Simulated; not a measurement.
Molecular dynamics of CH$_{6}$OSSi$_{2}$ (part 1 of 2)

The run: molecular dynamics of CH$_{6}$OSSi$_{2}$. Method and program: RKS PBE/def2-SVP.

The geometry comes from this level: PBE0-D4/def2-TZVP. Figures and captions count atoms from 1; the log counts them from 0 in places.

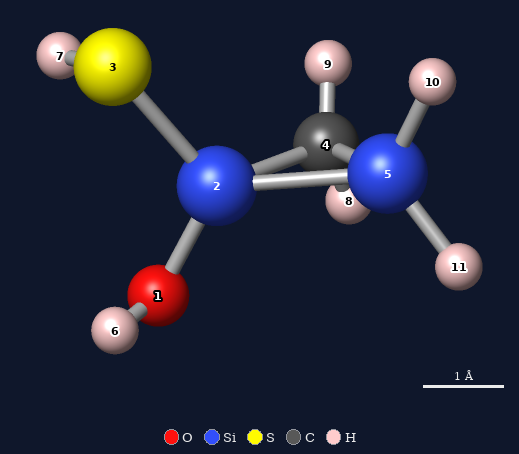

Figure 1. The structure as given in the input (ball-and-stick view, seen on its broad side; atoms are numbered from 1 in the order of the input).

**Input**
```yaml
crystal:
  periodic: [false, false, false]
  atoms:
    - {symbol: O, position_ang: [-0.846973, 1.277206, 1.471537]}
    - {symbol: Si, position_ang: [0.122753, 0.598572, 0.333688]}
    - {symbol: S, position_ang: [1.481544, 1.946487, -0.585713]}
    - {symbol: C, position_ang: [-0.766506, -0.620919, -0.752707]}
    - {symbol: Si, position_ang: [0.602293, -1.587577, 0.202722]}
    - {symbol: H, position_ang: [-0.407367, 1.722416, 2.199094]}
    - {symbol: H, position_ang: [0.526605, 2.730417, -1.122387]}
    - {symbol: H, position_ang: [-1.785638, -0.882762, -0.469387]}
    - {symbol: H, position_ang: [-0.658932, -0.533460, -1.831470]}
    - {symbol: H, position_ang: [1.716934, -2.135859, -0.607066]}
    - {symbol: H, position_ang: [0.080686, -2.571518, 1.182287]}
basis:
  gaussian: {orbitals: def2-SVP}
hamiltonian: {xc: {name: PBE}}
md: {timestep: 0.5 fs, n_steps: 50, ensemble: nvt_nose_hoover, temperature: 500, initial_velocities: maxwell_boltzmann, seed: 619}
```

Machine: 4 threads of Arm Neoverse V2, 23 GiB of memory available, shared host.

Launched with:
```bash
dft run in.yaml --threads 4 --pin off --events-out ev --progress --plain --max-ram 10444MiB
```

**What the program printed**
```
Functional definition: PBE
  name "PBE"
  cite "Perdew, Burke & Ernzerhof, Phys. Rev. Lett. 77, 3865 (1996) doi:10.1103/PhysRevLett.77.3865"
  parent pbe
  parameter kappa = 0.804
  parameter beta = 0.06672455060314922
  exchange = pbe_x(kappa = kappa, mu = beta*pi^2/3)
  correlation = pbe_c(beta = beta)
1246 factors; their error is unknown
mean field evaluation 1: about -29733.2789 eV, gradient 7.6e1 eV
mean field evaluation 2: about -29684.8016 eV, gradient 1.6e2 eV
mean field evaluation 4: about -29745.3832 eV, gradient 1.7e1 eV
mean field evaluation 8: about -29746.0870 eV, gradient 1.1e-1 eV
mean field evaluation 16: about -29745.9942 eV, gradient 1.5e-3 eV
mean field -29745.99422050 eV, -1093.1451250445 hartree, gradient 6.0e-5 eV, S^2 0.000000; 0 other end points of the search recorded, 0 dependent functions left out
the calculation of the forces begins
reference -29745.99425726 eV, -1093.1451263951 hartree; 32, 32 occupied and 80, 80 virtual orbitals, 1246 factors
md step     0: t =     0.00 fs  T =   500.0 K  F+E_penalty+E_count = -29745.99422050 eV  E_kin = 0.581670 eV  conserved = -29745.41255051 eV  (29 SCF iters)
these checks for a lower state are left out or cut short: starts, cluster_reference, orbital_swaps, neighbouring_geometries, increment
1246 factors; their error is unknown
mean field -29745.98610408 eV, -1093.1448267713 hartree, gradient 1.9e-5 eV, S^2 0.000000; 0 other end points of the search recorded, 0 dependent functions left out
the calculation of the forces begins
reference -29745.98614080 eV, -1093.1448281209 hartree; 32, 32 occupied and 80, 80 virtual orbitals, 1246 factors
md step     1: t =     0.50 fs  T =   493.2 K  F+E_penalty+E_count = -29745.98610408 eV  E_kin = 0.573783 eV  conserved = -29745.41232077 eV  (30 SCF iters)
[... from here on the SCF iterations and repeated set-up lines of each step are left out, up to the last step ...]
md step     2: t =     1.00 fs  T =   478.0 K  F+E_penalty+E_count = -29745.96804764 eV  E_kin = 0.556066 eV  conserved = -29745.41198176 eV  (30 SCF iters)
md step     3: t =     1.50 fs  T =   458.5 K  F+E_penalty+E_count = -29745.94510993 eV  E_kin = 0.533375 eV  conserved = -29745.41173705 eV  (31 SCF iters)
md step     4: t =     2.00 fs  T =   437.8 K  F+E_penalty+E_count = -29745.92098910 eV  E_kin = 0.509301 eV  conserved = -29745.41169404 eV  (31 SCF iters)
md step     5: t =     2.50 fs  T =   416.6 K  F+E_penalty+E_count = -29745.89640241 eV  E_kin = 0.484613 eV  conserved = -29745.41180251 eV  (31 SCF iters)
md step     6: t =     3.00 fs  T =   393.6 K  F+E_penalty+E_count = -29745.86979191 eV  E_kin = 0.457897 eV  conserved = -29745.41191746 eV  (31 SCF iters)
md step     7: t =     3.50 fs  T =   367.5 K  F+E_penalty+E_count = -29745.83945355 eV  E_kin = 0.427573 eV  conserved = -29745.41191825 eV  (30 SCF iters)
md step     8: t =     4.00 fs  T =   338.4 K  F+E_penalty+E_count = -29745.80536546 eV  E_kin = 0.393645 eV  conserved = -29745.41177680 eV  (30 SCF iters)
md step     9: t =     4.50 fs  T =   307.9 K  F+E_penalty+E_count = -29745.76965361 eV  E_kin = 0.358182 eV  conserved = -29745.41155138 eV  (31 SCF iters)
md step    10: t =     5.00 fs  T =   279.0 K  F+E_penalty+E_count = -29745.73575088 eV  E_kin = 0.324522 eV  conserved = -29745.41133577 eV  (31 SCF iters)
md step    11: t =     5.50 fs  T =   254.4 K  F+E_penalty+E_count = -29745.70696993 eV  E_kin = 0.295897 eV  conserved = -29745.41121238 eV  (30 SCF iters)
md step    12: t =     6.00 fs  T =   235.7 K  F+E_penalty+E_count = -29745.68522295 eV  E_kin = 0.274174 eV  conserved = -29745.41122445 eV  (31 SCF iters)
md step    13: t =     6.50 fs  T =   222.8 K  F+E_penalty+E_count = -29745.67033927 eV  E_kin = 0.259188 eV  conserved = -29745.41136734 eV  (31 SCF iters)
md step    14: t =     7.00 fs  T =   213.9 K  F+E_penalty+E_count = -29745.66013547 eV  E_kin = 0.248805 eV  conserved = -29745.41159281 eV  (31 SCF iters)
md step    15: t =     7.50 fs  T =   206.0 K  F+E_penalty+E_count = -29745.65118282 eV  E_kin = 0.239676 eV  conserved = -29745.41182101 eV  (31 SCF iters)
md step    16: t =     8.00 fs  T =   196.4 K  F+E_penalty+E_count = -29745.64006517 eV  E_kin = 0.228472 eV  conserved = -29745.41196301 eV  (30 SCF iters)
md step    17: t =     8.50 fs  T =   183.3 K  F+E_penalty+E_count = -29745.62475695 eV  E_kin = 0.213232 eV  conserved = -29745.41195445 eV  (31 SCF iters)
md step    18: t =     9.00 fs  T =   167.0 K  F+E_penalty+E_count = -29745.60559110 eV  E_kin = 0.194290 eV  conserved = -29745.41179224 eV  (31 SCF iters)
md step    19: t =     9.50 fs  T =   149.8 K  F+E_penalty+E_count = -29745.58526737 eV  E_kin = 0.174272 eV  conserved = -29745.41154917 eV  (31 SCF iters)
md step    20: t =    10.00 fs  T =   134.9 K  F+E_penalty+E_count = -29745.56770043 eV  E_kin = 0.156971 eV  conserved = -29745.41134457 eV  (31 SCF iters)
md step    21: t =    10.50 fs  T =   125.2 K  F+E_penalty+E_count = -29745.55621348 eV  E_kin = 0.145624 eV  conserved = -29745.41126572 eV  (31 SCF iters)
md step    22: t =    11.00 fs  T =   121.7 K  F+E_penalty+E_count = -29745.55220484 eV  E_kin = 0.141635 eV  conserved = -29745.41131045 eV  (31 SCF iters)
md step    23: t =    11.50 fs  T =   124.2 K  F+E_penalty+E_count = -29745.55513169 eV  E_kin = 0.144537 eV  conserved = -29745.41140444 eV  (31 SCF iters)
md step    24: t =    12.00 fs  T =   131.5 K  F+E_penalty+E_count = -29745.56356233 eV  E_kin = 0.152969 eV  conserved = -29745.41148028 eV  (31 SCF iters)
md step    25: t =    12.50 fs  T =   142.4 K  F+E_penalty+E_count = -29745.57620237 eV  E_kin = 0.165653 eV  conserved = -29745.41152556 eV  (31 SCF iters)
md step    26: t =    13.00 fs  T =   156.2 K  F+E_penalty+E_count = -29745.59214610 eV  E_kin = 0.181659 eV  conserved = -29745.41156684 eV  (30 SCF iters)
md step    27: t =    13.50 fs  T =   172.0 K  F+E_penalty+E_count = -29745.61055265 eV  E_kin = 0.200130 eV  conserved = -29745.41162189 eV  (31 SCF iters)
md step    28: t =    14.00 fs  T =   189.2 K  F+E_penalty+E_count = -29745.63040658 eV  E_kin = 0.220065 eV  conserved = -29745.41167982 eV  (30 SCF iters)
md step    29: t =    14.50 fs  T =   206.7 K  F+E_penalty+E_count = -29745.65065602 eV  E_kin = 0.240433 eV  conserved = -29745.41172130 eV  (30 SCF iters)
md step    30: t =    15.00 fs  T =   223.9 K  F+E_penalty+E_count = -29745.67048151 eV  E_kin = 0.260419 eV  conserved = -29745.41174239 eV  (31 SCF iters)
md step    31: t =    15.50 fs  T =   240.2 K  F+E_penalty+E_count = -29745.68936172 eV  E_kin = 0.279488 eV  conserved = -29745.41175688 eV  (31 SCF iters)
md step    32: t =    16.00 fs  T =   255.5 K  F+E_penalty+E_count = -29745.70690002 eV  E_kin = 0.297230 eV  conserved = -29745.41177785 eV  (31 SCF iters)
md step    33: t =    16.50 fs  T =   269.2 K  F+E_penalty+E_count = -29745.72267268 eV  E_kin = 0.313229 eV  conserved = -29745.41179656 eV  (31 SCF iters)
md step    34: t =    17.00 fs  T =   281.3 K  F+E_penalty+E_count = -29745.73639078 eV  E_kin = 0.327229 eV  conserved = -29745.41177958 eV  (31 SCF iters)
md step    35: t =    17.50 fs  T =   291.9 K  F+E_penalty+E_count = -29745.74840863 eV  E_kin = 0.339621 eV  conserved = -29745.41168857 eV  (31 SCF iters)
md step    36: t =    18.00 fs  T =   302.5 K  F+E_penalty+E_count = -29745.76023541 eV  E_kin = 0.351911 eV  conserved = -29745.41152641 eV  (30 SCF iters)
md step    37: t =    18.50 fs  T =   315.1 K  F+E_penalty+E_count = -29745.77441502 eV  E_kin = 0.366572 eV  conserved = -29745.41136630 eV  (30 SCF iters)
md step    38: t =    19.00 fs  T =   331.7 K  F+E_penalty+E_count = -29745.79336029 eV  E_kin = 0.385894 eV  conserved = -29745.41133166 eV  (31 SCF iters)
md step    39: t =    19.50 fs  T =   352.6 K  F+E_penalty+E_count = -29745.81750116 eV  E_kin = 0.410224 eV  conserved = -29745.41151260 eV  (30 SCF iters)
md step    40: t =    20.00 fs  T =   375.4 K  F+E_penalty+E_count = -29745.84397749 eV  E_kin = 0.436729 eV  conserved = -29745.41188362 eV  (30 SCF iters)
md step    41: t =    20.50 fs  T =   395.3 K  F+E_penalty+E_count = -29745.86708393 eV  E_kin = 0.459854 eV  conserved = -29745.41229473 eV  (30 SCF iters)
md step    42: t =    21.00 fs  T =   407.0 K  F+E_penalty+E_count = -29745.88056666 eV  E_kin = 0.473533 eV  conserved = -29745.41255093 eV  (31 SCF iters)
md step    43: t =    21.50 fs  T =   407.5 K  F+E_penalty+E_count = -29745.88059379 eV  E_kin = 0.474059 eV  conserved = -29745.41251535 eV  (30 SCF iters)
md step    44: t =    22.00 fs  T =   397.2 K  F+E_penalty+E_count = -29745.86783743 eV  E_kin = 0.462105 eV  conserved = -29745.41217668 eV  (31 SCF iters)
md step    45: t =    22.50 fs  T =   380.7 K  F+E_penalty+E_count = -29745.84762371 eV  E_kin = 0.442861 eV  conserved = -29745.41165966 eV  (31 SCF iters)
md step    46: t =    23.00 fs  T =   364.6 K  F+E_penalty+E_count = -29745.82798882 eV  E_kin = 0.424147 eV  conserved = -29745.41117851 eV  (31 SCF iters)
md step    47: t =    23.50 fs  T =   355.2 K  F+E_penalty+E_count = -29745.81638263 eV  E_kin = 0.413208 eV  conserved = -29745.41094215 eV  (31 SCF iters)
md step    48: t =    24.00 fs  T =   355.5 K  F+E_penalty+E_count = -29745.81647330 eV  E_kin = 0.413620 eV  conserved = -29745.41105233 eV  (30 SCF iters)
md step    49: t =    24.50 fs  T =   364.3 K  F+E_penalty+E_count = -29745.82658290 eV  E_kin = 0.423771 eV  conserved = -29745.41145547 eV  (30 SCF iters)
these checks for a lower state are left out or cut short: starts, cluster_reference, orbital_swaps, neighbouring_geometries, increment
1246 factors; their error is unknown
mean field -29745.84047498 eV, -1093.1394750006 hartree, gradient 2.2e-5 eV, S^2 0.000000; 0 other end points of the search recorded, 0 dependent functions left out
the calculation of the forces begins
reference -29745.84051185 eV, -1093.1394763557 hartree; 32, 32 occupied and 80, 80 virtual orbitals, 1246 factors
1246 factors; their error is unknown
mean field evaluation 416: about -29743.3549 eV, gradient 3.1e1 eV
mean field -29745.84047498 eV, -1093.1394750006 hartree, gradient 2.1e-5 eV, S^2 0.000000; 1 other end points of the search recorded, 0 dependent functions left out
the calculation of the forces begins
reference -29745.84051185 eV, -1093.1394763557 hartree; 32, 32 occupied and 80, 80 virtual orbitals, 1246 factors
md step    50: t =    25.00 fs  T =   376.2 K  F+E_penalty+E_count = -29745.84047498 eV  E_kin = 0.437604 eV  conserved = -29745.41197708 eV  (30 SCF iters)
```

Run time: the run behind this (11 atoms in its input) took 59 s (wall time) on 4 threads of Arm Neoverse V2. The machine was shared, so the time is rough. The program was a development build.
